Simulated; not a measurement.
# H_i (antibonding, by N) in Ca3Al2N4 (C2/c), charge −1, part 2 of 3

How does the lattice of Ca3Al2N4 (C2/c) respond to H_i (antibonding, by N) at charge −1, and which states lie at the filling edge? The model is a cell of 72 host atoms with 1 H put in.

Plane-wave PAW DFT, PBEsol; relaxation and single points of a defect supercell at fixed charge in a uniform background.

So far: The structure; Relaxing the atoms, PBEsol.

### Step 2. Relaxing the atoms, PBEsol (continued)

Level of this step: plane-wave PAW DFT, PBEsol; relaxation of all atoms of a defect supercell at fixed charge in a uniform background; PAW set soft_1.

The steps of the relaxation:

| step | energy less that of the first step (eV) | largest force component (eV/Å) |
| --- | --- | --- |
| 1 | 0.0000 | 3.5841 |
| 2 | -1.4841 | 1.5484 |
| 3 | -2.0592 | 2.1992 |
| 4 | -2.2450 | 0.6149 |
| 5 | -2.4426 | 0.5517 |
| 6 | -2.5238 | 1.0109 |
| 7 | -2.6452 | 0.6833 |
| 8 | -2.7734 | 0.2203 |
| 9 | -2.6602 | 0.3811 |
| 10 | -2.8055 | 0.0990 |
| 11 | -2.8156 | 0.1163 |
| 12 | -2.8241 | 0.1847 |
| 13 | -2.8589 | 0.7040 |
| 14 | -3.1174 | 1.7095 |
| 15 | -3.6344 | 1.7864 |
| 16 | -4.0340 | 1.3827 |
| 17 | -4.3399 | 0.6356 |
| 18 | -4.5291 | 0.4480 |
| 19 | -4.6877 | 0.2306 |
| 20 | -4.7515 | 0.0436 |
| 21 | -4.7528 | 0.0143 |

Relaxation step 9 was tried and not accepted.

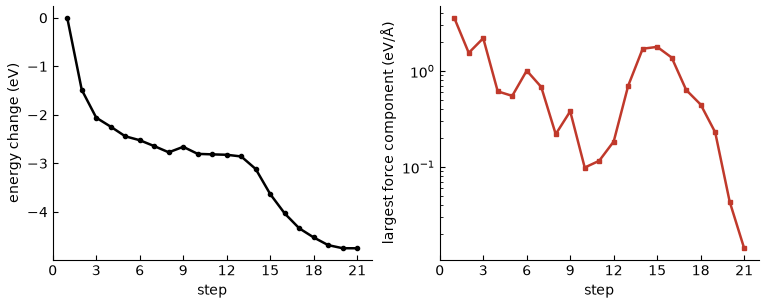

Energy and largest force along the relaxation.

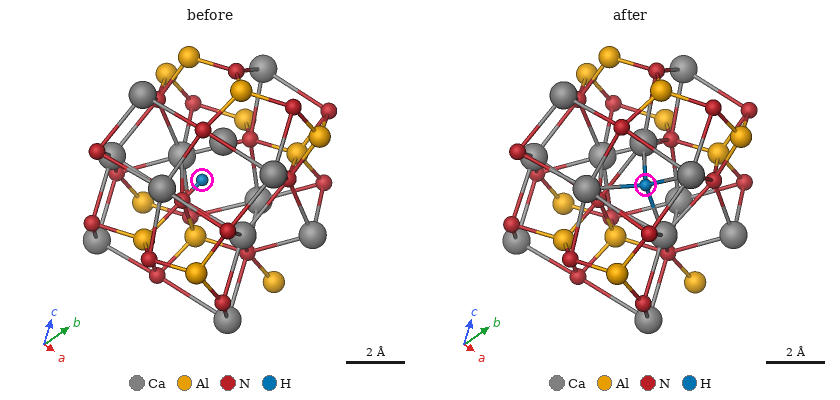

Before and after: the atoms that start within 5 Å of the centre. H73, which moves most, is ringed if it is among them.

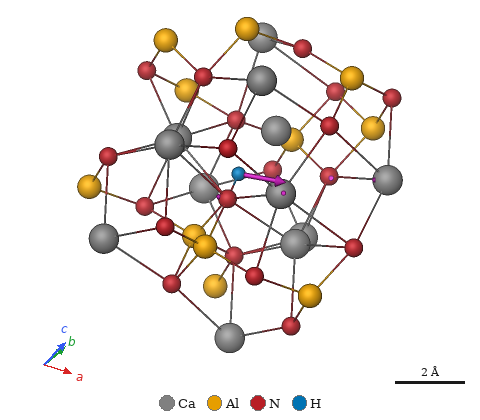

Displacements in the relaxation from the typed sites near the centre, scaled, the mean shift taken out; the longest in the cell stands for 2.20 Å.

The atoms that moved most (Å, from the sites as typed, ahead of the random displacement, the mean shift of all atoms taken out):

| atom | dx | dy | dz | length |
| --- | --- | --- | --- | --- |
| H73 | 0.270 | 1.782 | 1.263 | 2.201 |
| N41 | -0.048 | -0.111 | -0.183 | 0.219 |
| N51 | 0.038 | -0.111 | 0.137 | 0.181 |
| Ca7 | -0.068 | -0.086 | -0.125 | 0.166 |
| Ca20 | 0.063 | -0.093 | 0.093 | 0.146 |
| N68 | 0.053 | 0.042 | -0.111 | 0.130 |
| N59 | -0.061 | 0.041 | 0.075 | 0.105 |
| Ca24 | -0.011 | -0.027 | -0.073 | 0.079 |

The largest force component ends at 0.0143 eV/Å, within the tolerance of 0.02 eV/Å. The energy fell by 4.75 eV, counted from the randomly displaced start.

Neighbours of H73 at the end:

| atom | distance (Å) |
| --- | --- |
| Ca21 | 2.029 |
| Ca3 | 2.033 |
| Ca20 | 2.122 |
| Ca7 | 2.124 |
| N68 | 2.440 |
| N59 | 2.441 |
| N51 | 2.613 |
| N41 | 2.626 |

### Step 3. Single point

The relaxed structure is kept and the sampling changed to a 2×2×2 shifted mesh. This run also reports how far each state near the gap is spread.

The sampling is now a 2×2×2 shifted mesh.

File qm1.point/input.yaml:

```yaml
crystal:
  checkpoint: "../qm1.relax.run"
  host: checkpoint
total_charge: -1
basis:
  ecutwfc: 420
  xc_grid: 2
hamiltonian:
  xc: pbesol
  pseudopotentials: { kind: paw, paw: { folder: soft_1 }, xc_functional: pbe }
kpoints:
  mp_grid: { grid: [2, 2, 2], shift: [0.5, 0.5, 0.5] }
scf:
  occupations: { method: fermi_dirac, width: 0.01 }
  max_iter: 100
output:
  forces: true
  eigenvalues: true
  charged_corrections:
    epsilon: [[5.63, 0.0, 0.04], [0.0, 5.68, 0.0], [0.04, 0.0, 5.48]]
    static_epsilon: [[16.38, 0.0, -0.46], [0.0, 16.13, 0.0], [-0.46, 0.0, 22.65]]
    defect_position: [0.416075, 0.600323, 0.369555]
  eigenstates: { localisation: true }
  populations: true
  band_densities: [{ bands: [v1, v1] }, { bands: [c1, c1] }]
  write_density: true
  write_potential: true
  volumetric_format: npy
  elf: true
checkpoint:
  read: "../qm1.relax.run"
  write: "../qm1.point.run"
  compress: false
  write_wavefunctions: false
  write_every: 100000
```

Launch:

```bash
> dft run input.yaml --threads 4 --pin off --max-ram 7536MiB --backend cpu --events-out ev --progress --plain --runs-dir out
```

Numbers of over 12 decimals in the logs are rounded to 6 here.

Output:

```text
[...]
crystal.checkpoint: the structure is that of <dir>, a `relax` run, at its step 21: its result, under pbesol at a charge of -1 e; 73 atoms read, 0 with a starting moment; crystal.structure_sha256 for this input is
[...]
Crystal: 73 atoms, lattice volume = 943.400 Å³
Basis set: ecut = 420 eV, 18479 PW (Γ), exchange–correlation on 144×160×180 points (8 copies of the dense FFT grid, shifted against one another)
Bands: 298, of which v1, the nominal top of the filled ones, is band 225 counted from 1 (224 counted from 0)
Symmetry: 1 space group operations
[...]
k-points: 4 of 8 (time reversal used)
[...]
Stability of the state it starts from, as read at its close in the unpolarized treatment: not read negative (Ritz values of 1 − χ₀K, real part plus size of imaginary part, from 1.1 to 1.4, by its mixing steps under no symmetry)
[...]
iter 1 solved again at ethr=7.41e-7 eV; its pass at ethr=3.10e-3 eV (dr2=3.33e-3 eV) is discarded
SCF iter   1: F=—  HF=-63646.531251 eV  |F-HF|=—  |Δ(HF+E_count)|=         —  Δρ=7.77e-4  dr2=5.73e-3  ethr=7.41e-7  ⟨swp⟩=10.8  Hψ=8618  notcnv=0  defer=6
eigensolver tolerance schedule calibrated: the retry pair's looser diagonalisation under-reported the residual by θ = 0.42 (0.12/decade); [...]
[...]
SCF iter   2: F=—  HF=-63646.530105 eV  |F-HF|=—  |Δ(HF+E_count)|=   1.15e-3  Δρ=3.79e-4  dr2=7.75e-4  ethr=7.41e-7  ⟨swp⟩=2.5  Hψ=1892  notcnv=0  defer=26
[...]
SCF iter   7: F=-63646.529761 eV  HF=-63646.529761 eV  |F-HF|=7.60e-9  |Δ(HF+E_count)|=   3.67e-8  Δρ=1.32e-6  dr2=1.83e-8  ethr=1.66e-11  ⟨swp⟩=15.0  Hψ=8244  notcnv=0
SCF 1 converged in 7 iterations: F = -63646.529761 eV  dr2 = 1.83e-8
[...]
SCF converged after 7 iterations
Free energy (F): -63646.529761 eV
[...]
Internal energy: -63646.529761 eV  (E = F + TS)
E sigma→0 (E₀):  -63646.529761 eV
Fermi energy:    10.030826 eV
[...]
--- Forces (eV/Å), atoms counted from 1 ---
  atom   1  Ca     0.00730382     0.00977362    -0.00288302
  atom   2  Ca     0.00636828     0.00711503    -0.00968496
  atom   3  Ca     0.01522184     0.00750358    -0.01496795
  [... 9 atoms left out ...]
  atom  13  Ca     0.00924466    -0.01189324    -0.00475677
  [... 6 atoms left out ...]
  atom  20  Ca    -0.00541239     0.00434409    -0.02604355
  atom  21  Ca     0.02102956     0.04533193    -0.00338733
  [... 3 atoms left out ...]
  atom  25  Al    -0.01256538    -0.01740925     0.00741260
  [... 5 atoms left out ...]
  atom  31  Al    -0.00865286     0.01124491    -0.00426737
  [... 9 atoms left out ...]
  atom  41  N      0.02342282     0.00813425     0.01622338
  [... 14 atoms left out ...]
  atom  56  N     -0.00022112     0.00190647    -0.02117724
  [... 12 atoms left out ...]
  atom  69  N     -0.02183915     0.01445685    -0.00124123
  [... 3 atoms left out ...]
  atom  73  H     -0.01789424    -0.01245308     0.00274151
  max |Σ_I F_I| component: 4.52e-6 eV/Å
[...]
F Makov-Payne    = n/a  (the rows are of the electrons' constant alone; dft place-levels tells what screens the charge)
[...]
--- Band table (eV) ---
[...]
[... further k-points left out ...]
--- Löwdin populations: 73 sites ---
  site symbol       q [e]
     0     Ca      8.3152
     1     Ca      8.3156
     2     Ca      8.3009
  [... 9 atoms left out ...]
    12     Ca      8.2734
  [... 6 atoms left out ...]
    19     Ca      8.3082
    20     Ca      8.3008
  [... 3 atoms left out ...]
    24     Al      2.3825
  [... 5 atoms left out ...]
    30     Al      2.3795
  [... 9 atoms left out ...]
    40      N      6.2969
  [... 14 atoms left out ...]
    55      N      6.3018
  [... 12 atoms left out ...]
    68      N      6.3022
  [... 3 atoms left out ...]
    72      H      1.6654
  spilling = 0.020685 (of n_electrons = 450.000000)
--- Band densities, each state counted as filled ---
  window                                       electrons  max residual (eV)  cut levels
  bands: [v1, v1]                               2.000000            8.7e-10           0
  bands: [c1, c1]                               2.000000             9.9e-5           0
```

It took 75 s on 4 threads of Arm Neoverse V2, shared host; peak memory 4.9 GiB; 4.7 min of CPU time.

Reading the cycles: dr2 is the Hartree energy of the density residual (eV), the measure of convergence; HF is the Harris–Foulkes estimate of the energy, which meets the free energy F at convergence.

Under PBEsol at a 2×2×2 shifted mesh the largest force component on this structure is 0.05 eV/Å.

From eigenstates.tsv, first k-point; energies on the run's zero. The participation number counts the atoms that a state is spread over, of 73; bands count from 0.

| spin | band | energy (eV) | occupation | participation | largest share on | share |
| --- | --- | --- | --- | --- | --- | --- |
| both | 219 | 8.177 | 2.00 | 35.6 | N72 | 0.05 |
| both | 220 | 8.191 | 2.00 | 38.4 | N55 | 0.06 |
| both | 221 | 8.206 | 2.00 | 35.2 | N48 | 0.07 |
| both | 222 | 8.292 | 2.00 | 36.0 | N71 | 0.05 |
| both | 223 | 8.309 | 2.00 | 31.9 | N72 | 0.07 |
| both | 224 | 8.750 | 2.00 | 10.7 | H73 | 0.23 |
| both | 225 | 11.237 | 0.00 | 44.8 | Ca18 | 0.04 |
| both | 226 | 11.560 | 0.00 | 40.0 | Ca22 | 0.05 |
| both | 227 | 11.631 | 0.00 | 43.5 | Ca23 | 0.05 |
| both | 228 | 11.682 | 0.00 | 49.8 | Ca8 | 0.04 |
| both | 229 | 11.701 | 0.00 | 41.0 | Ca11 | 0.05 |

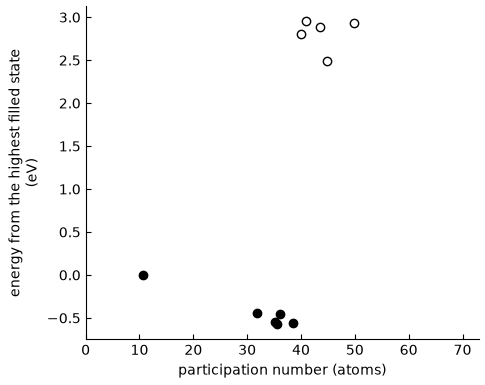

States next to the filling edge at the first k-point: energy against spread. Filled marks are occupied, open marks empty.

Under PBEsol at the first k-point of a 2×2×2 shifted mesh, the highest filled state is spread over 11 of 73 atoms, and the lowest empty one, 2.49 eV above it, is spread over 45 of 73 atoms.

Valence electrons by atom (Löwdin), nearest atoms first, with the excess over far atoms of the same element, which can also hold differences between inequivalent host sites (the log counts sites from 0):

| atom | distance from the centre (Å) | electrons | excess |
| --- | --- | --- | --- |
| N41 | 1.08 | 6.297 | -0.009 |
| Ca21 | 1.62 | 8.301 | 0.000 |
| Ca13 | 2.17 | 8.273 | -0.028 |
| H73 | 2.20 | 1.665 | - |
| Al25 | 2.35 | 2.382 | 0.003 |
| Ca3 | 2.64 | 8.301 | 0.000 |
| N69 | 2.69 | 6.302 | -0.004 |
| Ca20 | 2.93 | 8.308 | 0.007 |

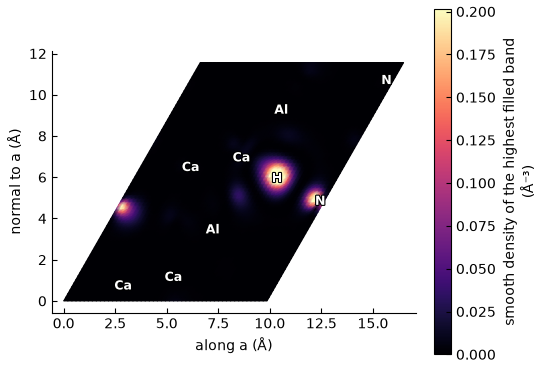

Smooth density of the highest filled band in the ac plane at fractional y = 0.600, through the centre, with atoms of Ca and Al and N and H within 0.45 Å of it.

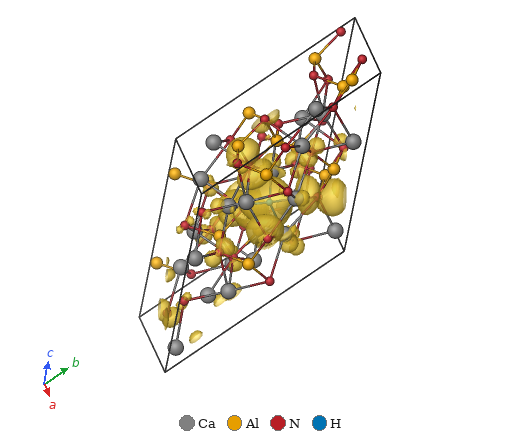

Surface of smooth density of the highest filled band = 0.0078 Å⁻³, which holds about 70 % of the integral of its size.

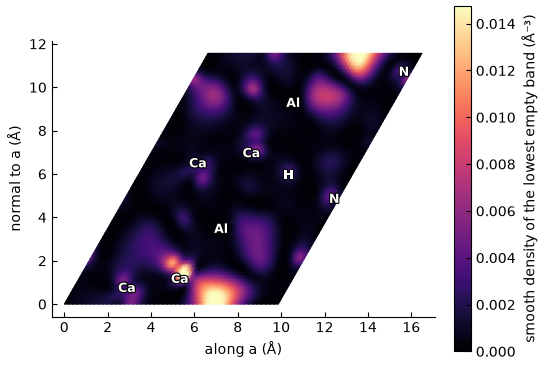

Smooth density of the lowest empty band in the ac plane at fractional y = 0.600, through the centre, with atoms of Ca and Al and N and H within 0.45 Å of it.

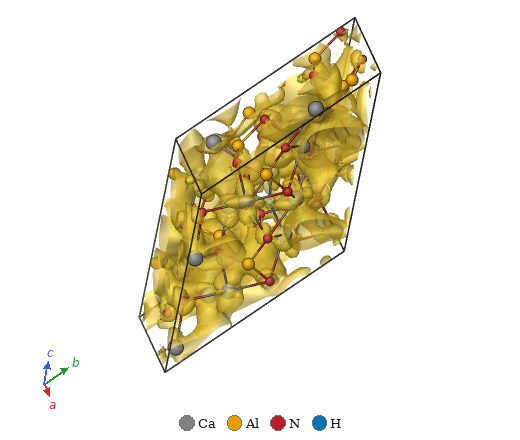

Surface of smooth density of the lowest empty band = 0.0023 Å⁻³, which holds about 70 % of the integral of its size.

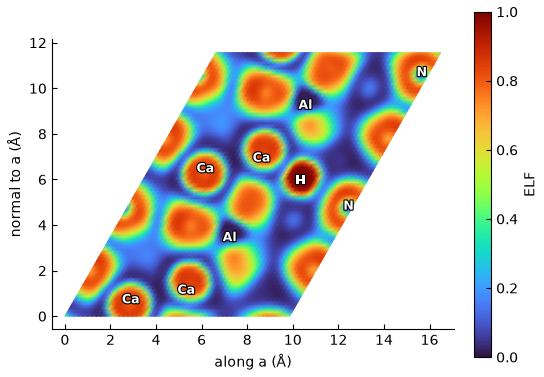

ELF in the ac plane at fractional y = 0.600, through the centre, with atoms of Ca and Al and N and H within 0.45 Å of it. It is the smooth field of the valence electrons, not physical close to the nuclei.

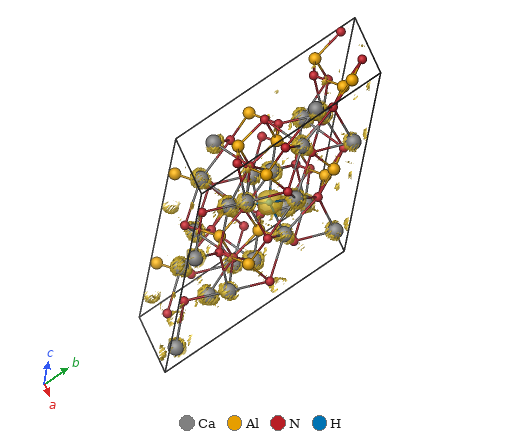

Surface of ELF = 0.85.

(Continued in part 3 of 3.)

[Logs are printed without paths, hosts, clocks, repeated set-up lines and the standing remarks that a program may print on its own settings, such as how far it seeks lower states.]

[Hosts, paths, dates, database ids (printed as entryN), source tags and the programs' standing remarks are cut or masked in the printed files.]

[A defect's name tells the site on which it was built; relaxed atoms can leave that site.]

[For some hosts the program warned that the k-mesh of the response run may be too coarse for force constants and the static dielectric constant; such warnings are not shown here.]
